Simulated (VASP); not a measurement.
# Mg3Sb2 with LDA: from relaxation to properties, part 5 of 6

How well does LDA reproduce what experiment finds for Mg3Sb2? The cell is relaxed first, and properties follow on it. The start is a cell from a database of measured crystal structures.

VASP 6.6.1; LDA; plane waves and PAW (Mg, Sb).

Still holding for the runs below: The gap is under twice the smearing width, so the edge states are partly filled and the run can't tell a small gap from a semimetal.

So far, gap on the k-mesh (eV): step 2 (full relaxation (LDA)) 0.147; step 3 (second relaxation) 0.147; step 4 (single point with fields (LDA)) 0.147; step 6 (density of states (LDA)) 0.154; step 7 (zone-centre phonons (LDA)) 0.202.

The database entry behind the starting cell differs from later determinations by our own check (about 0.5 % long), so it need not match the best structure at ambient conditions.

**8. Volume scan with LDA, volume scale 0.94**

An equation of state needs energies on both sides of the minimum, all on one mesh and cutoff.

The input, INCAR:

```
SYSTEM = Mg3Sb2
PREC = Accurate
ENCUT = 400
EDIFF = 1E-06
NELM = 100
ISMEAR = 1
SIGMA = 0.2
LREAL = .FALSE.
ALGO = Normal
GGA = CA
NBANDS = 14
LORBIT = 11
LWAVE = .FALSE.
LCHARG = .FALSE.
KPAR = 4
ISIF = 2
```

The input, POSCAR:

```
Mg3Sb2
1.0
    4.4074826369      0.0000000000      0.0000000000
   -2.2037413184      3.8169919303      0.0000000000
    0.0000000000      0.0000000000      6.9717367697
Mg Sb
3 2
Direct
    0.3333333333      0.6666666667      0.6322715899
    0.6666666667      0.3333333333      0.3677284101
    0.0000000000      0.0000000000      0.0000000000
    0.3333333333      0.6666666667      0.2243603282
    0.6666666667      0.3333333333      0.7756396718
```

The input, KPOINTS:

```
Automatic mesh
0
Gamma
6 6 3
0 0 0
```

PAW data sets: Mg and Sb (LDA family, release 64).

On the command line:

```
$ mpirun -np 4 vasp_std
```

The log of the run:

```text
[... set-up lines as in an earlier step ...]
 entering main loop
       N       E                     dE             d eps       ncg     rms          rms(c)
DAV:   1     0.412749718666E+02    0.41275E+02   -0.44834E+03   476   0.706E+02
DAV:   2    -0.146072015486E+02   -0.55882E+02   -0.49743E+02   626   0.117E+02
DAV:   3    -0.176224503512E+02   -0.30152E+01   -0.29914E+01   650   0.306E+01
DAV:   4    -0.176576162245E+02   -0.35166E-01   -0.35160E-01   554   0.397E+00
DAV:   5    -0.176582248205E+02   -0.60860E-03   -0.60858E-03   652   0.575E-01    0.491E+00
DAV:   6    -0.171154236599E+02    0.54280E+00   -0.61767E-01   536   0.340E+00    0.297E+00
DAV:   7    -0.169902667428E+02    0.12516E+00   -0.42981E-01   596   0.288E+00    0.107E+00
DAV:   8    -0.169850551029E+02    0.52116E-02   -0.25186E-02   518   0.878E-01    0.633E-02
DAV:   9    -0.169849305752E+02    0.12453E-03   -0.81522E-04   628   0.188E-01    0.408E-02
DAV:  10    -0.169849346197E+02   -0.40445E-05   -0.51548E-05   584   0.445E-02    0.174E-02
DAV:  11    -0.169849365326E+02   -0.19129E-05   -0.11581E-05   602   0.168E-02    0.540E-03
DAV:  12    -0.169849356987E+02    0.83393E-06   -0.30094E-06   566   0.832E-03
   1 F= -.16984936E+02 E0= -.16985763E+02  d E =0.248336E-02
```

Elapsed: 7.6 s, on 4 MPI ranks of Intel Xeon Platinum 8259CL at 2.50GHz (Skylake/Cascade Lake), shared host; peak memory 0.66 GiB; 25 s of CPU time.

Parts of OUTCAR (step 8):

```text
   ENCUT  =  400.0 eV  29.40 Ry    5.42 a.u.   7.19  7.19 11.37*2*pi/ulx,y,z

   NELECT =      16.0000    total number of electrons

 E-fermi :   5.3706

 k-point     1 :       0.0000    0.0000    0.0000
  band No.  band energies     occupation
    ...
      4       4.0703      2.00000
      5       4.0703      2.00000
      6       4.8667      2.00212
      7       4.8667      2.00212
      8       5.3378      1.27329
      9       6.6822     -0.00000
     10       6.9027     -0.00000
     11       8.3982     -0.00000
     12       8.3982     -0.00000
     13       9.1825     -0.00000
    ...

  Total        2.6163714      2.6163714      2.4782990      0.0000000      0.0000000      0.0000000
  in kB       35.7402130     35.7402130     33.8541146      0.0000000      0.0000000      0.0000000
  external PRESSURE =      35.1115135 kB  Pullay stress =       0.0000000 kB

 POSITION                                       TOTAL-FORCE (eV/Angst)
 -----------------------------------------------------------------------------------
     -0.00000      2.54466      4.40803        -0.000000      0.000000     -0.027484
      2.20374      1.27233      2.56371        -0.000000     -0.000000      0.027484
      0.00000      0.00000      0.00000        -0.000000      0.000000      0.000000
     -0.00000      2.54466      1.56418         0.000000      0.000000     -0.156450
      2.20374      1.27233      5.40756        -0.000000      0.000000      0.156450
 -----------------------------------------------------------------------------------
    total drift:                               -0.000000      0.000000     -0.000000

  FREE ENERGIE OF THE ION-ELECTRON SYSTEM (eV)
  ---------------------------------------------------
  free  energy   TOTEN  =       -16.9849356987 eV

  energy  without entropy=      -16.9874190574  energy(sigma->0) =      -16.98576348

[... 3 parts as in an earlier step ...]

[... 13 further parts left out ...]
```

The scan keeps the cell's shape and the fractional positions fixed.

This step gave:

* irreducible k-points: 17
* free energy (TOTEN): -16.98 eV
* energy at zero smearing: -16.99 eV
* Fermi energy: 5.371 eV
* pressure: 3.511 GPa
* conduction bottom at k: 0.3333, 0.3333, 0
* least direct gap at k: 0.5, 0, 0
* gap on the k-mesh: 0.06070 eV
* least direct gap on the k-mesh: 1.316 eV

Force by atom:

| atom | x (eV/Å) | y (eV/Å) | z (eV/Å) | size |
| --- | --- | --- | --- | --- |
| Mg1 | 0.000 | 0.000 | -0.027 | 0.027 |
| Mg2 | 0.000 | 0.000 | 0.027 | 0.027 |
| Mg3 | 0.000 | 0.000 | 0.000 | 0.000 |
| Sb4 | 0.000 | 0.000 | -0.156 | 0.156 |
| Sb5 | 0.000 | 0.000 | 0.156 | 0.156 |

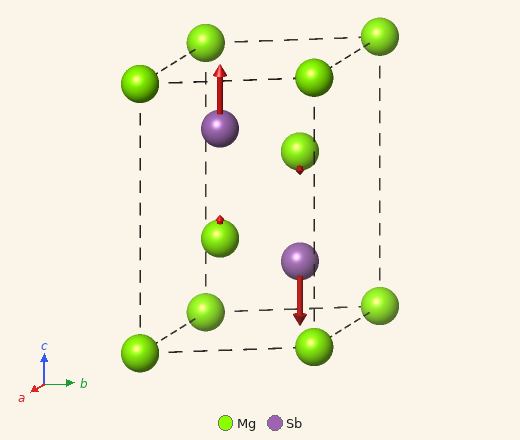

Force as arrows, the longest 0.156 eV/Å. Some periodic images of atoms are drawn too.

The pressure here is 3.51 GPa.

**9. Volume scan with LDA, volume scale 0.96**

INCAR is that of step 8.

POSCAR: that of step 8 with these lines changed.

```diff
@@ -2,5 +2,5 @@
 1.0
-    4.4074826369      0.0000000000      0.0000000000
-   -2.2037413184      3.8169919303      0.0000000000
-    0.0000000000      0.0000000000      6.9717367697
+    4.4385222697      0.0000000000      0.0000000000
+   -2.2192611348      3.8438730408      0.0000000000
+    0.0000000000      0.0000000000      7.0208351252
 Mg Sb
```

KPOINTS is that of step 8.

On the command line:

```
$ mpirun -np 4 vasp_std
```

The log of the run:

```text
[... set-up lines as in an earlier step ...]
 entering main loop
       N       E                     dE             d eps       ncg     rms          rms(c)
DAV:   1     0.402461983455E+02    0.40246E+02   -0.44374E+03   476   0.704E+02
DAV:   2    -0.144213165206E+02   -0.54668E+02   -0.50281E+02   604   0.118E+02
DAV:   3    -0.176691862874E+02   -0.32479E+01   -0.31991E+01   638   0.313E+01
DAV:   4    -0.177104922004E+02   -0.41306E-01   -0.41295E-01   584   0.414E+00
DAV:   5    -0.177111755098E+02   -0.68331E-03   -0.68322E-03   646   0.605E-01    0.484E+00
DAV:   6    -0.171599874523E+02    0.55119E+00   -0.63447E-01   554   0.343E+00    0.291E+00
DAV:   7    -0.170346817708E+02    0.12531E+00   -0.43002E-01   590   0.287E+00    0.107E+00
DAV:   8    -0.170294357229E+02    0.52460E-02   -0.24244E-02   536   0.865E-01    0.578E-02
DAV:   9    -0.170293331102E+02    0.10261E-03   -0.75621E-04   622   0.183E-01    0.417E-02
DAV:  10    -0.170293371742E+02   -0.40641E-05   -0.50174E-05   602   0.439E-02    0.173E-02
DAV:  11    -0.170293391511E+02   -0.19769E-05   -0.10913E-05   578   0.164E-02    0.490E-03
DAV:  12    -0.170293384031E+02    0.74804E-06   -0.27900E-06   554   0.805E-03
   1 F= -.17029338E+02 E0= -.17030120E+02  d E =0.234521E-02
```

Elapsed: 7.2 s, on 4 MPI ranks; peak memory 0.67 GiB; 24 s of CPU time.

OUTCAR, selected parts (step 9):

```text
   ENCUT  =  400.0 eV  29.40 Ry    5.42 a.u.   7.24  7.24 11.45*2*pi/ulx,y,z

   NELECT =      16.0000    total number of electrons

 E-fermi :   5.1861

 k-point     1 :       0.0000    0.0000    0.0000
  band No.  band energies     occupation
    ...
      4       3.9043      2.00000
      5       3.9043      2.00000
      6       4.6812      2.00208
      7       4.6812      2.00208
      8       5.1387      1.38895
      9       6.4424     -0.00000
     10       6.5838     -0.00000
     11       8.1910     -0.00000
     12       8.1910     -0.00000
     13       8.9769     -0.00000
    ...

  Total        1.6701308      1.6701308      1.5872286      0.0000000      0.0000000     -0.0000000
  in kB       22.3390583     22.3390583     21.2301881      0.0000000      0.0000000     -0.0000000
  external PRESSURE =      21.9694349 kB  Pullay stress =       0.0000000 kB

 POSITION                                       TOTAL-FORCE (eV/Angst)
 -----------------------------------------------------------------------------------
     -0.00000      2.56258      4.43907         0.000000     -0.000000     -0.019416
      2.21926      1.28129      2.58176        -0.000000      0.000000      0.019416
      0.00000      0.00000      0.00000        -0.000000      0.000000      0.000000
     -0.00000      2.56258      1.57520         0.000000      0.000000     -0.100015
      2.21926      1.28129      5.44564        -0.000000     -0.000000      0.100015
 -----------------------------------------------------------------------------------
    total drift:                               -0.000000      0.000000     -0.000000

  FREE ENERGIE OF THE ION-ELECTRON SYSTEM (eV)
  ---------------------------------------------------
  free  energy   TOTEN  =       -17.0293384031 eV

  energy  without entropy=      -17.0316836171  energy(sigma->0) =      -17.03012014

[... 4 parts as in an earlier step ...]

[... 12 further parts left out ...]
```

This step gave:

* free energy (TOTEN): -17.03 eV
* energy at zero smearing: -17.03 eV
* Fermi energy: 5.186 eV
* pressure: 2.197 GPa
* gap on the k-mesh: 0.09140 eV
* least direct gap on the k-mesh: 1.295 eV

Force by atom:

| atom | x (eV/Å) | y (eV/Å) | z (eV/Å) | size |
| --- | --- | --- | --- | --- |
| Mg1 | 0.000 | 0.000 | -0.019 | 0.019 |
| Mg2 | 0.000 | 0.000 | 0.019 | 0.019 |
| Mg3 | 0.000 | 0.000 | 0.000 | 0.000 |
| Sb4 | 0.000 | 0.000 | -0.100 | 0.100 |
| Sb5 | 0.000 | 0.000 | 0.100 | 0.100 |

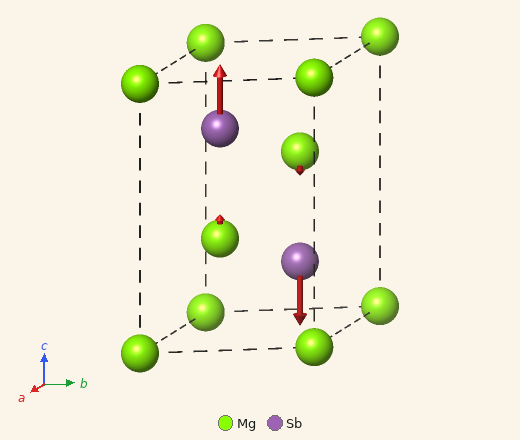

Force as arrows, the longest 0.100 eV/Å. Some periodic images of atoms are drawn too.

The pressure falls from 3.51 to 2.20 GPa.

**10. Volume scan with LDA, volume scale 0.98**

INCAR is that of step 9.

POSCAR: that of step 9 with these lines changed.

```diff
@@ -2,5 +2,5 @@
 1.0
-    4.4385222697      0.0000000000      0.0000000000
-   -2.2192611348      3.8438730408      0.0000000000
-    0.0000000000      0.0000000000      7.0208351252
+    4.4691337354      0.0000000000      0.0000000000
+   -2.2345668677      3.8703833478      0.0000000000
+    0.0000000000      0.0000000000      7.0692562079
 Mg Sb
```

KPOINTS is that of step 9.

On the command line:

```
$ mpirun -np 4 vasp_std
```

The log of the run:

```text
[... set-up lines as in an earlier step ...]
 entering main loop
       N       E                     dE             d eps       ncg     rms          rms(c)
DAV:   1     0.356719796067E+02    0.35672E+02   -0.43536E+03   476   0.695E+02
DAV:   2    -0.146760257242E+02   -0.50348E+02   -0.45558E+02   598   0.113E+02
DAV:   3    -0.176841306515E+02   -0.30081E+01   -0.28253E+01   658   0.291E+01
DAV:   4    -0.177446027346E+02   -0.60472E-01   -0.60235E-01   566   0.397E+00
[...]
DAV:  10    -0.170543316040E+02   -0.37648E-05   -0.52634E-05   626   0.449E-02    0.187E-02
DAV:  11    -0.170543337073E+02   -0.21033E-05   -0.12615E-05   560   0.174E-02    0.498E-03
DAV:  12    -0.170543328768E+02    0.83047E-06   -0.30335E-06   560   0.842E-03
   1 F= -.17054333E+02 E0= -.17055021E+02  d E =0.206524E-02
```

It took 7.4 s on 4 MPI ranks; peak memory 0.68 GiB.

Parts of OUTCAR (step 10):

```text
  Total        0.7902636      0.7902636      0.7495786      0.0000000      0.0000000      0.0000000
  in kB       10.3545562     10.3545562      9.8214754      0.0000000      0.0000000      0.0000000
  external PRESSURE =      10.1768626 kB  Pullay stress =       0.0000000 kB

 POSITION                                       TOTAL-FORCE (eV/Angst)
 -----------------------------------------------------------------------------------
     -0.00000      2.58026      4.46969         0.000000      0.000000     -0.010909
      2.23457      1.29013      2.59957        -0.000000      0.000000      0.010909
      0.00000      0.00000      0.00000         0.000000      0.000000      0.000000
     -0.00000      2.58026      1.58606        -0.000000      0.000000     -0.047641
      2.23457      1.29013      5.48320         0.000000      0.000000      0.047641
 -----------------------------------------------------------------------------------
    total drift:                               -0.000000      0.000000     -0.000000

  FREE ENERGIE OF THE ION-ELECTRON SYSTEM (eV)
  ---------------------------------------------------
  free  energy   TOTEN  =       -17.0543328768 eV

  energy  without entropy=      -17.0563981137  energy(sigma->0) =      -17.05502129

[... 1 part as in an earlier step ...]

[... 2 further parts left out ...]
[key lines of the parts left out:]
E-fermi :   4.9985
```

The pressure falls from 2.20 to 1.02 GPa.

The run ends at a pressure of 1.02 GPa, with forces up to 0.048 eV/Å.

**11. Volume scan with LDA, volume scale 1**

INCAR is that of step 10.

POSCAR: that of step 10 with these lines changed.

```diff
@@ -2,5 +2,5 @@
 1.0
-    4.4691337354      0.0000000000      0.0000000000
-   -2.2345668677      3.8703833478      0.0000000000
-    0.0000000000      0.0000000000      7.0692562079
+    4.4993315010      0.0000000000      0.0000000000
+   -2.2496657505      3.8965353799      0.0000000000
+    0.0000000000      0.0000000000      7.1170229015
 Mg Sb
```

KPOINTS is that of step 10.

On the command line:

```
$ mpirun -np 4 vasp_std
```

The log of the run:

```text
[... set-up lines as in an earlier step ...]
 entering main loop
       N       E                     dE             d eps       ncg     rms          rms(c)
[... 12 cycles as in an earlier step ...]
   1 F= -.17061881E+02 E0= -.17062512E+02  d E =0.189146E-02
```

Run time: 7.2 s. Hardware: 4 MPI ranks; peak memory 0.67 GiB.

Parts of OUTCAR (step 11):

```text
[... 6 parts as in an earlier step ...]

[... 1 further part left out ...]
[key lines of the parts left out:]
E-fermi :   4.8110
```

The pressure falls from 1.02 to -0.04 GPa.

The run ends at a pressure of -0.04 GPa, with forces up to 0.0027 eV/Å.

**12. Volume scan with LDA, volume scale 1.02**

INCAR is that of step 11.

POSCAR: that of step 11 with these lines changed.

```diff
@@ -2,5 +2,5 @@
 1.0
-    4.4993315010      0.0000000000      0.0000000000
-   -2.2496657505      3.8965353799      0.0000000000
-    0.0000000000      0.0000000000      7.1170229015
+    4.5291292667      0.0000000000      0.0000000000
+   -2.2645646334      3.9223410020      0.0000000000
+    0.0000000000      0.0000000000      7.1641568771
 Mg Sb
```

KPOINTS is that of step 11.

On the command line:

```
$ mpirun -np 4 vasp_std
```

The log of the run:

```text
[... set-up lines as in an earlier step ...]
 entering main loop
       N       E                     dE             d eps       ncg     rms          rms(c)
DAV:   1     0.387927021330E+02    0.38793E+02   -0.44063E+03   476   0.698E+02
DAV:   2    -0.145006149269E+02   -0.53293E+02   -0.48155E+02   610   0.116E+02
DAV:   3    -0.177175761416E+02   -0.32170E+01   -0.31400E+01   640   0.305E+01
DAV:   4    -0.177639202364E+02   -0.46344E-01   -0.46326E-01   566   0.412E+00
[...]
DAV:  11    -0.170537102605E+02   -0.22965E-05   -0.16669E-05   578   0.195E-02    0.573E-03
DAV:  12    -0.170537092312E+02    0.10293E-05   -0.36012E-06   536   0.921E-03    0.157E-03
DAV:  13    -0.170537092686E+02   -0.37370E-07   -0.16783E-07   328   0.234E-03
   1 F= -.17053709E+02 E0= -.17054343E+02  d E =0.190267E-02
```

It took 7.6 s on 4 MPI ranks; peak memory 0.66 GiB.

From OUTCAR (step 12):

```text
  Total       -0.8067182     -0.8067182     -0.7774166      0.0000000      0.0000000      0.0000000
  in kB      -10.1556393    -10.1556393     -9.7867669      0.0000000      0.0000000      0.0000000
  external PRESSURE =     -10.0326819 kB  Pullay stress =       0.0000000 kB

 POSITION                                       TOTAL-FORCE (eV/Angst)
 -----------------------------------------------------------------------------------
     -0.00000      2.61489      4.52969         0.000000      0.000000      0.004709
      2.26456      1.30745      2.63446         0.000000      0.000000     -0.004709
      0.00000      0.00000      0.00000         0.000000      0.000000      0.000000
     -0.00000      2.61489      1.60735        -0.000000      0.000000      0.044708
      2.26456      1.30745      5.55680         0.000000     -0.000000     -0.044708
 -----------------------------------------------------------------------------------
    total drift:                               -0.000000      0.000000     -0.000000

  FREE ENERGIE OF THE ION-ELECTRON SYSTEM (eV)
  ---------------------------------------------------
  free  energy   TOTEN  =       -17.0537092686 eV

  energy  without entropy=      -17.0556119340  energy(sigma->0) =      -17.05434349

[... 1 part as in an earlier step ...]

[... 2 further parts left out ...]
[key lines of the parts left out:]
E-fermi :   4.6251
```

The pressure falls from -0.04 to -1.00 GPa.

The run ends at a pressure of -1.00 GPa, with forces up to 0.045 eV/Å.

**13. Volume scan with LDA, volume scale 1.04**

INCAR is that of step 12.

POSCAR: that of step 12 with these lines changed.

```diff
@@ -2,5 +2,5 @@
 1.0
-    4.5291292667      0.0000000000      0.0000000000
-   -2.2645646334      3.9223410020      0.0000000000
-    0.0000000000      0.0000000000      7.1641568771
+    4.5585400211      0.0000000000      0.0000000000
+   -2.2792700106      3.9478114625      0.0000000000
+    0.0000000000      0.0000000000      7.2106786799
 Mg Sb
```

KPOINTS is that of step 12.

On the command line:

```
$ mpirun -np 4 vasp_std
```

The log of the run:

```text
[... set-up lines as in an earlier step ...]
 entering main loop
       N       E                     dE             d eps       ncg     rms          rms(c)
DAV:   1     0.422855501117E+02    0.42286E+02   -0.44933E+03   476   0.703E+02
DAV:   2    -0.142237265311E+02   -0.56509E+02   -0.51302E+02   592   0.115E+02
DAV:   3    -0.177038190832E+02   -0.34801E+01   -0.34210E+01   632   0.316E+01
DAV:   4    -0.177522083966E+02   -0.48389E-01   -0.48382E-01   566   0.431E+00
[...]
DAV:  11    -0.170313339744E+02   -0.22771E-05   -0.18845E-05   554   0.206E-02    0.627E-03
DAV:  12    -0.170313328621E+02    0.11123E-05   -0.37735E-06   560   0.948E-03    0.169E-03
DAV:  13    -0.170313329030E+02   -0.40952E-07   -0.18992E-07   316   0.243E-03
   1 F= -.17031333E+02 E0= -.17032023E+02  d E =0.206929E-02
```

Elapsed: 7.6 s, on 4 MPI ranks; peak memory 0.67 GiB.

OUTCAR, selected parts (step 13):

```text
  Total       -1.5348016     -1.5348016     -1.4735642      0.0000000     -0.0000000      0.0000000
  in kB      -18.9497940    -18.9497940    -18.1937120      0.0000000     -0.0000000      0.0000000
  external PRESSURE =     -18.6977667 kB  Pullay stress =       0.0000000 kB

 POSITION                                       TOTAL-FORCE (eV/Angst)
 -----------------------------------------------------------------------------------
     -0.00000      2.63187      4.55911        -0.000000      0.000000      0.011660
      2.27927      1.31594      2.65157        -0.000000     -0.000000     -0.011660
      0.00000      0.00000      0.00000        -0.000000      0.000000     -0.000000
     -0.00000      2.63187      1.61779        -0.000000      0.000000      0.086632
      2.27927      1.31594      5.59289         0.000000     -0.000000     -0.086632
 -----------------------------------------------------------------------------------
    total drift:                               -0.000000      0.000000     -0.000000

  FREE ENERGIE OF THE ION-ELECTRON SYSTEM (eV)
  ---------------------------------------------------
  free  energy   TOTEN  =       -17.0313329030 eV

  energy  without entropy=      -17.0334021912  energy(sigma->0) =      -17.03202267

[... 1 part as in an earlier step ...]

[... 2 further parts left out ...]
[key lines of the parts left out:]
E-fermi :   4.4416
```

The pressure falls from -1.00 to -1.87 GPa.

The run ends at a pressure of -1.87 GPa, with forces up to 0.087 eV/Å.

(Part 5 of 6 ends here.)

[Lines on the potential files, build, host, timing and source positions are cut from VASP's logs without a mark.]

[Logs are printed without paths, hosts, clocks, repeated set-up lines and the standing remarks that a program may print on its own settings, such as how far it seeks lower states.]

[Hosts, paths, dates, database ids (printed as entryN), source tags and the programs' standing remarks are cut or masked in the printed files.]

[A measured line is paired with the nearest computed mode of its activity, which favours agreement.]

[In band tables of VASP the shares of atoms and orbitals are scaled to a sum of 1 inside the atoms' spheres.]
